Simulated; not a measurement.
# The crystal structure of Na₅NbO₅

Na₅NbO₅, monoclinic, space group C2/c (No. 15); a = 6.278 Å, b = 10.193 Å, c = 10.006 Å and β = 106.8°. Cell and atoms were relaxed with PBEsol.

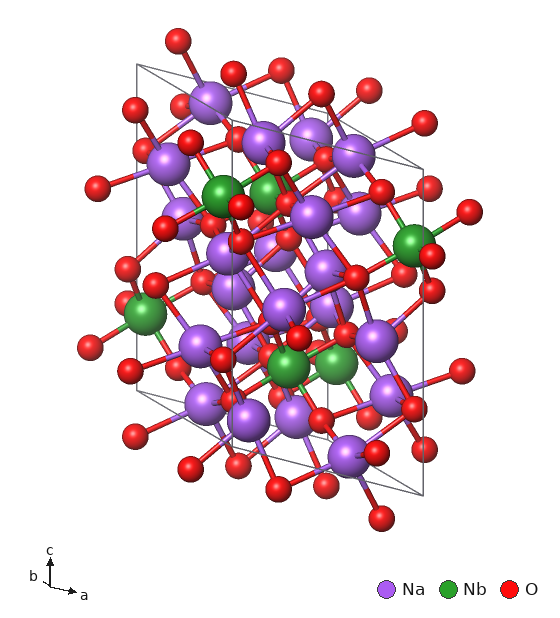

Thin lines mark the conventional cell. Atoms beyond the cell are drawn where they complete the neighbours of those inside.

Of the 20 Na atoms in the cell, 8 have four O neighbours, three at 2.27–2.34 Å and one at 2.42 Å. 8 have five O neighbours, two at 2.32 Å and three at 2.42–2.44 Å, at the corners of a square pyramid. The other 4 have five O neighbours, four at 2.28–2.31 Å and one at 2.44 Å. Each Nb has five O neighbours, 1.89–2.01 Å away, at the corners of a distorted trigonal bipyramid. No two NbO₅ trigonal bipyramids have an atom in common. The bonds link all atoms into one three-dimensional net.

The conventional cell holds 4 formula units in 613.1 Å³, which makes a density of 3.12 g/cm³. Whether Na₅NbO₅ takes this structure at room conditions isn't tested here.

The run (cell relaxation, PBEsol, Na5NbO5, 22 atoms, k-mesh 5×5×3, cutoff 420 eV) took 31 s on 4 threads of Intel Xeon 6975P-C (Granite Rapids), shared host.
